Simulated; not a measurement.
## S_Cd in CdS (P6_3mc), charge +2

One charge state (+2) of a antisite in CdS (P6_3mc), run in a cell of 72 host atoms with 1 Cd taken out and 1 S put in.

Method: plane-wave PAW DFT, r2SCAN; relaxation and single points of a defect supercell at fixed charge in a uniform background.

## (1) Set-up

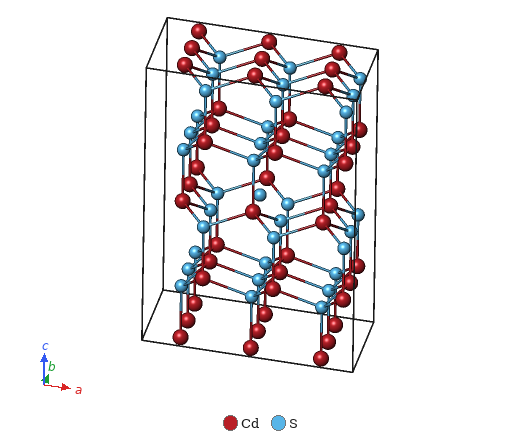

Start, viewed slightly off an axis; cadmium red, sulfur blue. Some periodic images of atoms are drawn too.

The cell holds 72 atoms: 35 Cd and 37 S. Its edges and angles: a = 12.492 Å, b = 12.492 Å, c = 13.535 Å, α = 90.0°, β = 90.0°, γ = 120.0°. It derives from CdS (space group P6_3mc). Nearest the centre at fractional (0.444, 0.556, 0.500): S38 at 0.00 Å, S11 at 2.54 Å, S43 at 2.54 Å, S35 at 2.54 Å, S40 at 2.55 Å, Cd9 at 4.15 Å, Cd13 at 4.15 Å, Cd41 at 4.15 Å. The cell carries charge +2.

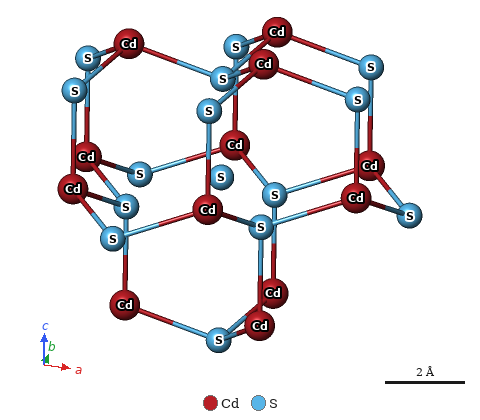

The atoms within 5 Å of the centre.

Structure file:

```xyz
72
Lattice="12.4917 0.0000 0.0000 -6.2458 10.8181 0.0000 0.0000 0.0000 13.5350" Properties=species:S:1:pos:R:3 pbc="T T T"
Cd    2.0819    1.2020    3.3845
Cd    0.0000    2.4040    0.0007
S     2.0819    1.2020    5.9344
S     0.0000    2.4040    2.5506
Cd    2.0819    1.2020   10.1520
Cd    0.0000    2.4040    6.7682
S     2.0819    1.2020   12.7019
S     0.0000    2.4040    9.3181
Cd    0.0000    4.8080    3.3845
Cd   -2.0819    6.0101    0.0007
S     0.0000    4.8080    5.9344
S    -2.0819    6.0101    2.5506
Cd    0.0000    4.8080   10.1520
Cd   -2.0819    6.0101    6.7682
S     0.0000    4.8080   12.7019
S    -2.0819    6.0101    9.3181
Cd   -2.0819    8.4141    3.3845
Cd   -4.1639    9.6161    0.0007
S    -2.0819    8.4141    5.9344
S    -4.1639    9.6161    2.5506
Cd   -2.0819    8.4141   10.1520
Cd   -4.1639    9.6161    6.7682
S    -2.0819    8.4141   12.7019
S    -4.1639    9.6161    9.3181
Cd    6.2458    1.2020    3.3845
Cd    4.1639    2.4040    0.0007
S     6.2458    1.2020    5.9344
S     4.1639    2.4040    2.5506
Cd    6.2458    1.2020   10.1520
Cd    4.1639    2.4040    6.7682
S     6.2458    1.2020   12.7019
S     4.1639    2.4040    9.3181
Cd    4.1639    4.8080    3.3845
Cd    2.0819    6.0101    0.0007
S     4.1639    4.8080    5.9344
S     2.0819    6.0101    2.5506
Cd    4.1639    4.8080   10.1520
S     2.0819    6.0101    6.7682
S     4.1639    4.8080   12.7019
S     2.0819    6.0101    9.3181
Cd    2.0819    8.4141    3.3845
Cd    0.0000    9.6161    0.0007
S     2.0819    8.4141    5.9344
S     0.0000    9.6161    2.5506
Cd    2.0819    8.4141   10.1520
Cd    0.0000    9.6161    6.7682
S     2.0819    8.4141   12.7019
S     0.0000    9.6161    9.3181
Cd   10.4097    1.2020    3.3845
Cd    8.3278    2.4040    0.0007
S    10.4097    1.2020    5.9344
S     8.3278    2.4040    2.5506
Cd   10.4097    1.2020   10.1520
Cd    8.3278    2.4040    6.7682
S    10.4097    1.2020   12.7019
S     8.3278    2.4040    9.3181
Cd    8.3278    4.8080    3.3845
Cd    6.2458    6.0101    0.0007
S     8.3278    4.8080    5.9344
S     6.2458    6.0101    2.5506
Cd    8.3278    4.8080   10.1520
Cd    6.2458    6.0101    6.7682
S     8.3278    4.8080   12.7019
S     6.2458    6.0101    9.3181
Cd    6.2458    8.4141    3.3845
Cd    4.1639    9.6161    0.0007
S     6.2458    8.4141    5.9344
S     4.1639    9.6161    2.5506
Cd    6.2458    8.4141   10.1520
Cd    4.1639    9.6161    6.7682
S     6.2458    8.4141   12.7019
S     4.1639    9.6161    9.3181
```

Screening for the image-charge correction: ε∞ = (6.29, 6.29, 6.38), ε0 = (9.82, 9.82, 10.49), computed on the host (DFPT, PBEsol, on the r2SCAN cell), and a cell off the functional's own equilibrium shifts the ionic part.

The cell's shortest repeat is 12.5 Å.

## (2) Geometry, r2SCAN

Each atom starts 0.05 Å or so off its site in a random direction: a symmetric start keeps its symmetry, and would miss off-centre moves and Jahn–Teller distortions. Forces are taken at one point at (¼, ¼, ¼). The cell holds 2 electrons fewer than the neutral one, with a uniform background that keeps it neutral on the whole.

qp2.relax/input.yaml reads:

```yaml
crystal:
  lattice:
    - [4.16389211, -3.0e-08, 0.0]
    - [-2.08194603, 3.60603636, 0.0]
    - [0.0, 0.0, 6.76750658]
  atoms:
    - { symbol: Cd, position: [0.66666667, 0.33333333, 0.50010523] }
    - { symbol: Cd, position: [0.33333333, 0.66666667, 0.00010523] }
    - { symbol: S, position: [0.66666667, 0.33333333, 0.87689477] }
    - { symbol: S, position: [0.33333333, 0.66666667, 0.37689477] }
  supercell: [3, 3, 2]
  defects: [{ substitution: { at: 37, symbol: S } }]
total_charge: 2
basis:
  ecutwfc: 500
  xc_grid: 2
hamiltonian:
  xc: r2scan
  pseudopotentials: { kind: paw, paw: { folder: soft_1 } }
kpoints:
  mp_grid: { grid: [1, 1, 1], shift: [0.25, 0.25, 0.25] }
scf:
  occupations: { method: fixed }
  max_iter: 80
output:
  forces: true
  charged_corrections: { epsilon: [6.29, 6.29, 6.38], static_epsilon: [9.82, 9.82, 10.49] }
relax:
  f_tol: 0.02
  max_steps: 80
  random_displacement: { amplitude: 0.05, seed: 6067 }
checkpoint:
  write: "../qp2.relax.run"
  compress: false
  write_wavefunctions: true
  write_every: 100000
```

Started as:

```bash
dft run input.yaml --threads 6 --pin off --max-ram 37683MiB --backend cuda --events-out ev --progress --plain --runs-dir out
```

Numbers of over 12 decimals in the logs are rounded to 6 here.

Output:

```text
[... repeated set-up lines and file paths are left out, and long positions are rounded to six places ...]
Engine: dft, x86_64-unknown-linux-gnu
Pseudopotentials: kind: paw
Pseudopotential: Cd, paw, valence charge 20, recommended cutoff 500 eV (meta_gga), soft_1/Cd.paw
Pseudopotential: S, paw, valence charge 6, recommended cutoff 500 eV (meta_gga), soft_1/S.paw
Functional definition: r2SCAN
  parameter k0 = 0.174
  parameter k1 = 0.065
  parameter a1 = 4.9479
  exchange = r2scan_x(k0 = k0, k1 = k1, a1 = a1)
  correlation = r2scan_c
device memory: the entry about to start is reckoned to put 8.5 GiB on a device that reports 78.6 GiB free
GPU FFT provider: cuFFT
GPU libraries: cuBLAS 13.8.2, cuFFT 12.4.0, cuSOLVER 12.3.4
Crystal: 72 atoms, lattice volume = 1829.072 Å³
Basis set: ecut = 500 eV, 46549 PW (Γ), exchange–correlation on 192×192×200 points (8 copies of the dense FFT grid, shifted against one another)
Bands: 552, of which v1, the nominal top of the filled ones, is band 460 counted from 1 (459 counted from 0)
Symmetry: 1 space group operations
k-points: 1
Non-local potential: Cd, projectors of the file, l = 0: 3, l = 1: 2, l = 2: 2, l = 3: 1
Non-local potential: S, projectors of the file, l = 0: 2, l = 1: 2, l = 2: 1
PAW form: soft (Blöchl's): semilocal exchange-correlation on the pseudo side does not see the compensation charge
PAW frozen core: Cd, regenerated for the run's functional (the file was generated under x = pbe(κ = 0.804, μ = 0.219515), c = pbe(β = 0.066725))
PAW frozen core: S, regenerated for the run's functional (the file was generated under x = pbe(κ = 0.804, μ = 0.219515), c = pbe(β = 0.066725))
PAW one-centre angular grid: Cd, 590 points (default); XC on 160 Gauss nodes
PAW one-centre angular grid: S, 302 points (default); XC on 160 Gauss nodes
Initial density: superposition of atomic densities (chi_scale 0.1, normalization cell, long waves kept (reshape's long-wave potential 0.35 eV rms))
Initial wavefunctions: pseudopotential atomic-orbital guess
GPU buffer pool allocated for 921600 grid points (all kernels)
GPU transforms: local potential and band sums: pruned to the plane-wave sphere, on 96×96×100
Functional: x = r2scan, c = r2scan; τ floored in thin density (d = 2e-4 eV/Å³)
SCF iter   1: F=—  HF=-322981.137516 eV  |F-HF|=—  |Δ(HF+E_count)|=         —  Δρ=4.15e-2  dr2=6.16e1  dr2_τ=7.93e-1  ethr=3.10e-3  ⟨swp⟩=5.0  Hψ=1587  notcnv=0  defer=88
preconditioner: auto → Resta (q_TF=auto, 2.433 Å⁻¹)  ε∞=4.2  [insulator: Δε(μ)=1.382 eV  Ē_g=12.328 eV  n_scr=442 (ndim 8)  ℏωp=22.0 eV  f_vac=0.077  ε∞_Penn≈4.2]
SCF iter   2: F=—  HF=-322970.318327 eV  |F-HF|=—  |Δ(HF+E_count)|=    1.08e1  Δρ=1.72e-2  dr2=6.59e0  dr2_τ=6.57e-1  ethr=3.10e-3  ⟨swp⟩=4.0  Hψ=942  notcnv=0  defer=89
SCF iter   3: F=—  HF=-322970.329983 eV  |F-HF|=—  |Δ(HF+E_count)|=   1.17e-2  Δρ=7.86e-3  dr2=1.17e0  dr2_τ=5.78e-2  ethr=7.17e-4  ⟨swp⟩=3.0  Hψ=939  notcnv=0  defer=90
SCF iter   4: F=—  HF=-322970.462285 eV  |F-HF|=—  |Δ(HF+E_count)|=   1.32e-1  Δρ=2.43e-3  dr2=1.93e-1  dr2_τ=1.31e-2  ethr=1.27e-4  ⟨swp⟩=3.0  Hψ=937  notcnv=0  defer=90
SCF iter   5: F=—  HF=-322970.485040 eV  |F-HF|=—  |Δ(HF+E_count)|=   2.28e-2  Δρ=1.13e-3  dr2=6.14e-2  dr2_τ=2.77e-3  ethr=2.09e-5  ⟨swp⟩=4.0  Hψ=790  notcnv=0  defer=90
SCF iter   6: F=—  HF=-322970.488245 eV  |F-HF|=—  |Δ(HF+E_count)|=   3.21e-3  Δρ=4.14e-4  dr2=3.76e-3  dr2_τ=1.80e-4  ethr=6.67e-6  ⟨swp⟩=3.0  Hψ=786  notcnv=0  defer=90
SCF iter   7: F=—  HF=-322970.498032 eV  |F-HF|=—  |Δ(HF+E_count)|=   9.79e-3  Δρ=1.81e-4  dr2=1.71e-3  dr2_τ=7.15e-5  ethr=4.09e-7  ⟨swp⟩=2.0  Hψ=936  notcnv=0  defer=90
SCF iter   8: F=—  HF=-322970.497951 eV  |F-HF|=—  |Δ(HF+E_count)|=   8.09e-5  Δρ=5.97e-5  dr2=9.90e-5  dr2_τ=4.61e-6  ethr=1.86e-7  ⟨swp⟩=2.0  Hψ=783  notcnv=0  defer=90
SCF iter   9: F=—  HF=-322970.497980 eV  |F-HF|=—  |Δ(HF+E_count)|=   2.98e-5  Δρ=1.71e-5  dr2=1.19e-5  dr2_τ=4.88e-7  ethr=1.08e-8  ⟨swp⟩=2.0  Hψ=784  notcnv=0  defer=90
SCF iter  10: F=-322970.497982 eV  HF=-322970.497984 eV  |F-HF|=1.64e-6  |Δ(HF+E_count)|=   3.57e-6  Δρ=7.59e-6  dr2=2.67e-6  dr2_τ=1.14e-7  ethr=1.09e-9  ⟨swp⟩=4.0  Hψ=1595  notcnv=0
SCF 1 converged in 10 iterations: F = -322970.497982 eV  dr2 = 2.67e-6
  greatest PAW one-centre occupation: 1.002 electrons in one spin orbital (limit 2), on the Cd atom at site 8 (counted from 0), in its partial waves of l = 0
relax step   1: F+E_penalty+E_count = -322970.49798236 eV  Δ(F+E_penalty+E_count) = +0.000e0 eV  max|allowed force component| = 9.118e-1 eV/Å  Δτ_max = 0.0000 Å  (10 SCF iters, dr2 threshold 1.00e-5 eV, accepted)
[... the SCF cycles and remarks between the steps are left out from here to the last step ...]
relax step   2: F+E_penalty+E_count = -322971.67935805 eV  Δ(F+E_penalty+E_count) = -1.181e0 eV  max|allowed force component| = 4.341e-1 eV/Å  Δτ_max = 0.1654 Å  (7 SCF iters, dr2 threshold 5.20e-5 eV, accepted)
relax step   3: F+E_penalty+E_count = -322971.75785056 eV  Δ(F+E_penalty+E_count) = -7.849e-2 eV  max|allowed force component| = 6.039e-1 eV/Å  Δτ_max = 0.2000 Å  (8 SCF iters, dr2 threshold 1.18e-5 eV, accepted)
relax step   4: F+E_penalty+E_count = -322971.95149303 eV  Δ(F+E_penalty+E_count) = -1.936e-1 eV  max|allowed force component| = 5.021e-1 eV/Å  Δτ_max = 0.1141 Å  (6 SCF iters, dr2 threshold 8.27e-5 eV, accepted)
relax step   5: F+E_penalty+E_count = -322971.90864263 eV  Δ(F+E_penalty+E_count) = +4.285e-2 eV  max|allowed force component| = 1.765e0 eV/Å  Δτ_max = 0.1964 Å  (7 SCF iters, dr2 threshold 1.00e-4 eV, rejected (line search))
relax step   6: F+E_penalty+E_count = -322972.09533147 eV  Δ(F+E_penalty+E_count) = -1.438e-1 eV  max|allowed force component| = 3.483e-1 eV/Å  Δτ_max = 0.0982 Å  (9 SCF iters, accepted)
relax step   7: F+E_penalty+E_count = -322972.13306010 eV  Δ(F+E_penalty+E_count) = -3.773e-2 eV  max|allowed force component| = 1.192e-1 eV/Å  Δτ_max = 0.0943 Å  (6 SCF iters, dr2 threshold 5.84e-5 eV, accepted)
relax step   8: F+E_penalty+E_count = -322972.13812989 eV  Δ(F+E_penalty+E_count) = -5.070e-3 eV  max|allowed force component| = 7.910e-2 eV/Å  Δτ_max = 0.0185 Å  (6 SCF iters, dr2 threshold 1.66e-6 eV, accepted)
relax step   9: F+E_penalty+E_count = -322972.13955552 eV  Δ(F+E_penalty+E_count) = -1.426e-3 eV  max|allowed force component| = 1.209e-1 eV/Å  Δτ_max = 0.0811 Å  (8 SCF iters, dr2 threshold 7.33e-7 eV, accepted)
relax step  10: F+E_penalty+E_count = -322972.14338639 eV  Δ(F+E_penalty+E_count) = -3.831e-3 eV  max|allowed force component| = 3.227e-2 eV/Å  Δτ_max = 0.0345 Å  (6 SCF iters, dr2 threshold 6.44e-6 eV, accepted)
relax step  11: F+E_penalty+E_count = -322972.14422310 eV  Δ(F+E_penalty+E_count) = -8.367e-4 eV  max|allowed force component| = 6.739e-2 eV/Å  Δτ_max = 0.0472 Å  (8 SCF iters, accepted)
relax step  12: F+E_penalty+E_count = -322972.14583508 eV  Δ(F+E_penalty+E_count) = -1.612e-3 eV  max|allowed force component| = 2.689e-2 eV/Å  Δτ_max = 0.0144 Å  (7 SCF iters, accepted)
relax step  13: F+E_penalty+E_count = -322972.14639280 eV  Δ(F+E_penalty+E_count) = -5.577e-4 eV  max|allowed force component| = 2.097e-2 eV/Å  Δτ_max = 0.0124 Å  (7 SCF iters, accepted)
relax step  14: F+E_penalty+E_count = -322972.14705595 eV  Δ(F+E_penalty+E_count) = -6.632e-4 eV  max|allowed force component| = 2.831e-2 eV/Å  Δτ_max = 0.0247 Å  (7 SCF iters, accepted)
relax step  15: F+E_penalty+E_count = -322972.15154963 eV  Δ(F+E_penalty+E_count) = -4.494e-3 eV  max|allowed force component| = 8.181e-2 eV/Å  Δτ_max = 0.1375 Å  (8 SCF iters, dr2 threshold 4.88e-7 eV, accepted)
relax step  16: F+E_penalty+E_count = -322972.15694610 eV  Δ(F+E_penalty+E_count) = -5.396e-3 eV  max|allowed force component| = 5.695e-2 eV/Å  Δτ_max = 0.0311 Å  (5 SCF iters, dr2 threshold 6.69e-6 eV, accepted)
relax step  17: F+E_penalty+E_count = -322972.15487465 eV  Δ(F+E_penalty+E_count) = +2.071e-3 eV  max|allowed force component| = 8.705e-2 eV/Å  Δτ_max = 0.0784 Å  (7 SCF iters, dr2 threshold 1.57e-6 eV, rejected (line search))
relax step  18: F+E_penalty+E_count = -322972.15973863 eV  Δ(F+E_penalty+E_count) = -2.793e-3 eV  max|allowed force component| = 2.712e-2 eV/Å  Δτ_max = 0.0373 Å  (7 SCF iters, accepted)
SCF iter   1: F=—  HF=-322972.023187 eV  |F-HF|=—  |Δ(HF+E_count)|=         —  Δρ=8.06e-4  dr2=1.08e-2  dr2_τ=2.02e-1  ethr=1.59e-5  ⟨swp⟩=6.0  Hψ=1298  notcnv=0  defer=90
SCF iter   2: F=—  HF=-322972.135391 eV  |F-HF|=—  |Δ(HF+E_count)|=   1.12e-1  Δρ=3.39e-4  dr2=9.76e-4  dr2_τ=1.87e-4  ethr=1.18e-6  ⟨swp⟩=3.0  Hψ=1078  notcnv=0  defer=90
SCF iter   3: F=—  HF=-322972.146067 eV  |F-HF|=—  |Δ(HF+E_count)|=   1.07e-2  Δρ=1.78e-4  dr2=2.87e-4  dr2_τ=3.25e-5  ethr=1.06e-7  ⟨swp⟩=3.0  Hψ=926  notcnv=0  defer=90
SCF iter   4: F=—  HF=-322972.135608 eV  |F-HF|=—  |Δ(HF+E_count)|=   1.05e-2  Δρ=7.09e-5  dr2=6.77e-5  dr2_τ=3.50e-6  ethr=3.12e-8  ⟨swp⟩=2.0  Hψ=924  notcnv=0  defer=88
SCF iter   5: F=—  HF=-322972.160394 eV  |F-HF|=—  |Δ(HF+E_count)|=   2.48e-2  Δρ=2.05e-5  dr2=8.83e-6  dr2_τ=1.78e-7  ethr=7.36e-9  ⟨swp⟩=3.0  Hψ=925  notcnv=0  defer=88
SCF iter   6: F=—  HF=-322972.160394 eV  |F-HF|=—  |Δ(HF+E_count)|=   1.62e-7  Δρ=8.64e-6  dr2=1.68e-6  dr2_τ=2.00e-8  ethr=9.60e-10  ⟨swp⟩=2.0  Hψ=924  notcnv=0  defer=88
SCF iter   7: F=-322972.160394 eV  HF=-322972.160394 eV  |F-HF|=3.35e-8  |Δ(HF+E_count)|=   2.05e-7  Δρ=1.84e-6  dr2=9.51e-8  dr2_τ=1.50e-9  ethr=1.09e-11  ⟨swp⟩=4.0  Hψ=2226  notcnv=0
SCF 19 converged in 7 iterations: F = -322972.160394 eV  dr2 = 9.51e-8
relax step  19: F+E_penalty+E_count = -322972.16039361 eV  Δ(F+E_penalty+E_count) = -6.550e-4 eV  max|allowed force component| = 1.264e-2 eV/Å  Δτ_max = 0.0247 Å  (7 SCF iters, accepted)
NSCF: frozen V_eff on 1 k-points
the band table was solved once a step of the walk had ended and its energy, with any forces and stress, was formed, with the checks that follow a solve (2764 applications of the Hamiltonian). They found nothing against the state; [...]
iter 1 solved again at ethr=1.03e-11 eV; its pass at ethr=3.10e-3 eV (dr2=9.51e-8 eV) is discarded
SCF iter   1: F=—  HF=-322972.160394 eV  |F-HF|=—  |Δ(HF+E_count)|=         —  Δρ=1.84e-6  dr2=9.50e-8  dr2_τ=1.51e-9  ethr=1.03e-11  ⟨swp⟩=2.0  Hψ=1992  notcnv=0
SCF iter   2: F=-322972.160394 eV  HF=-322972.160394 eV  |F-HF|=4.25e-9  |Δ(HF+E_count)|=   1.16e-8  Δρ=1.06e-6  dr2=3.34e-8  dr2_τ=1.31e-9  ethr=1.03e-11  ⟨swp⟩=4.0  Hψ=1443  notcnv=0
SCF 20 converged in 2 iterations: F = -322972.160394 eV  dr2 = 3.34e-8
NSCF: frozen V_eff on 1 k-points
the band table was solved once a step of the walk had ended and its energy, with any forces and stress, was formed, with the checks that follow a solve (2015 applications of the Hamiltonian). They found nothing against the state; [...]
SCF converged after 2 iterations
Free energy (F): -322972.160394 eV
Harris-Foulkes:  -322972.160394 eV  (|F-HF|=4.25e-9)
Internal energy: -322972.160394 eV  (E = F + TS)
E sigma→0 (E₀):  -322972.160394 eV
Fermi energy:    6.224375 eV
--- Per-component energies (eV) ---
  E_band       = -19022.398767
  E_kinetic    = 19279.024377
  E_local      = -145237.429552  (includes V_loc(G=0)·N_el)
  E_nonlocal   = 5520.952797
  E_hartree    = 66115.910370
  E_xc         = -8278.769171
  E_vxc        = -10837.513173  (∫ρ·V_xc dr)
  E_paw        = -167095.319108  (= ΣΔE_a)
  E_vpaw       = -20654.495396  (= ΣTr[D̂ρ^β])
  E_aug_tail   = 0.000404  (compensation charges beyond the density's cutoff)
  E_vtau       = 675.242517  (kinetic-family band-sum trace: ∫τ·v_τ [+ j·A + Jᵃ·Aᵃ] dr)
  E_ewald      = -93252.702377
  E_core_change = -23.828135  (= ΣΔE_core)
  E_smearing   = -0.000000  (= −TS)
  E_closure    = -0.000000  (closes the sum)
  E_deformation_potential = 24.771447  (in the stress; not in F)
  Σ components = -322972.160394   (vs F -322972.160394, Δ=0.00e0)
--- Forces (eV/Å), atoms counted from 1 ---
  atom   1  Cd     0.00202766    -0.00132088     0.00528082
  atom   2  Cd    -0.00075079     0.00282754    -0.00142532
  [... 6 atoms left out ...]
  atom   9  Cd     0.00236679     0.00540588     0.00475927
  [... 1 atom left out ...]
  atom  11  S     -0.01011067     0.00352052     0.00397539
  [... 1 atom left out ...]
  atom  13  Cd    -0.00065833    -0.00041147     0.00396462
  [... 21 atoms left out ...]
  atom  35  S     -0.00508165    -0.00682851    -0.00172248
  [... 1 atom left out ...]
  atom  37  Cd     0.00022951    -0.00014137     0.00425096
  atom  38  S      0.01115379    -0.00484561    -0.00146961
  [... 1 atom left out ...]
  atom  40  S     -0.00134024     0.00472832     0.00000668
  atom  41  Cd    -0.00181888    -0.00038471     0.00467652
  [... 1 atom left out ...]
  atom  43  S      0.00147301     0.00727326     0.00481947
  [... 1 atom left out ...]
  atom  45  Cd    -0.00095169    -0.00367751    -0.00065744
  [... 27 atoms left out ...]
  max |Σ_I F_I| component: 1.07e-2 eV/Å
--- Charged-cell corrections in eV (Makov–Payne, q = +2.000 e, ε = [9.820, 9.820, 10.490]) ---
  F (periodic)     = -322972.160394  (uncorrected; the corrections below are reported, never added to it)
  E_corr1          = +0.667777  (monopole, q²α_M/2ε̄L, of the cell on which ε is isotropic)
  F Makov-Payne    = -322971.492617  (F + E_corr1; no measured alignment; for a localised charge, not one spread in a band: unchecked)
  no potential alignment in this run, which stands beside a crystal: run the host's input off dft write-host-input, and read the two finished runs by dft place-levels (neither reads a slab, a wire or a sheet, whose cell leaves a vacuum)
--- Band table (eV) ---
  k-point 0: bands = ["-98.1452", "-98.1427", "-98.0967", "-98.0947", [... 544 left out ...] "13.6503", "13.6747", "13.6879", "13.7072"]
--- Relaxed structure (19 steps of the walk, 17 accepted, 0 SCFs on fresh bases) ---
  F+E_penalty+E_count = -322972.16039361 eV   max|allowed force component| = 1.264e-2 eV/Å
  atoms:
    - { symbol: Cd, position: [0.226210, 0.111125, 0.247888] }
    - { symbol: Cd, position: [0.110597, 0.223254, 0.002382] }
    [... 6 atoms left out ...]
    - { symbol: Cd, position: [0.231411, 0.447260, 0.237677] }
    [... 1 atom left out ...]
    - { symbol: S, position: [0.251837, 0.473768, 0.455380] }
    [... 1 atom left out ...]
    - { symbol: Cd, position: [0.207531, 0.441564, 0.752534] }
    [... 21 atoms left out ...]
    - { symbol: S, position: [0.566819, 0.433145, 0.434097] }
    [... 1 atom left out ...]
    - { symbol: Cd, position: [0.558399, 0.440927, 0.739612] }
    - { symbol: S, position: [0.434884, 0.564516, 0.507715] }
    [... 1 atom left out ...]
    - { symbol: S, position: [0.434579, 0.564643, 0.670468] }
    - { symbol: Cd, position: [0.551985, 0.767718, 0.237006] }
    [... 1 atom left out ...]
    - { symbol: S, position: [0.525363, 0.747303, 0.455341] }
    [... 1 atom left out ...]
    - { symbol: Cd, position: [0.558037, 0.792040, 0.752654] }
    [... 27 atoms left out ...]
```

It took 34 s on 1 × NVIDIA H100 80GB HBM3 with 6 threads of AMD EPYC 7R13 (Zen 3), shared host; peak memory 3 GiB.

[end of part 1 of 2]

[Logs are printed without paths, hosts, clocks, repeated set-up lines and the standing remarks that a program may print on its own settings, such as how far it seeks lower states.]

[Hosts, paths, dates, database ids (printed as entryN), source tags and the programs' standing remarks are cut or masked in the printed files.]

[A defect's name tells the site on which it was built; relaxed atoms can leave that site.]

[For some hosts the program warned that the k-mesh of the response run may be too coarse for force constants and the static dielectric constant; such warnings are not shown here.]
